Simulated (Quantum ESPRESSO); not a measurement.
# X-ray absorption near the K edge of K

K (space group Im3̄m, No. 229), a = 5.225 Å. The potassium K edge was computed with LDA in Quantum ESPRESSO's XSpectra, from dipole transitions into the empty bands. One of the 4 atoms of the repeated cell carries a core hole, and the excited electron sits in the lowest empty state. The lines are broadened by a Lorentzian of 0.4 eV half width that widens to 1.75 eV at 25 eV.

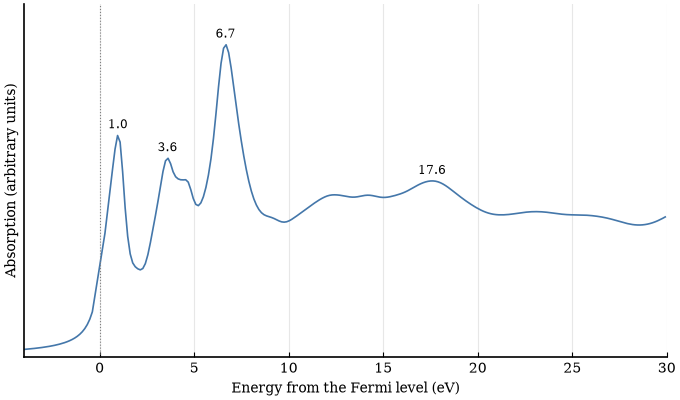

**Where does the second highest maximum lie, and how high is it beside the highest?** At 1.0 eV, with 71 % of the height.

**Which states does this edge probe?** Since the electron starts in a 1s level, only empty states of p character at the K atom show.

**At what energy does the curve first reach half of its greatest height?** At about 0.5 eV.

**At what energy does the absorption peak in the range shown?** 6.7 eV above the Fermi level.

With holes 7.4 Å apart the shape may not be converged with the size of the cell.

Measured cost of the runs behind these results (LDA, K, cutoff 46 Ry), all on 8 MPI ranks of Arm Neoverse V2, shared host:

| program | run | atoms | k-mesh | core hole | wall time |
| --- | --- | --- | --- | --- | --- |
| Quantum ESPRESSO's pw.x | SCF | 1 | 7×7×7 | – | 2.2 s |
| Quantum ESPRESSO's pw.x | SCF | 4 | 5×5×5 | XCH | 12 s |
| Quantum ESPRESSO's xspectra.x | absorption spectrum | 4 | 6×6×6 | XCH | 1.7 min |

Each time is that of one step. Some steps read the files of earlier runs, which need not all be listed here.

[This study's Quantum ESPRESSO runs used version 7.5.]
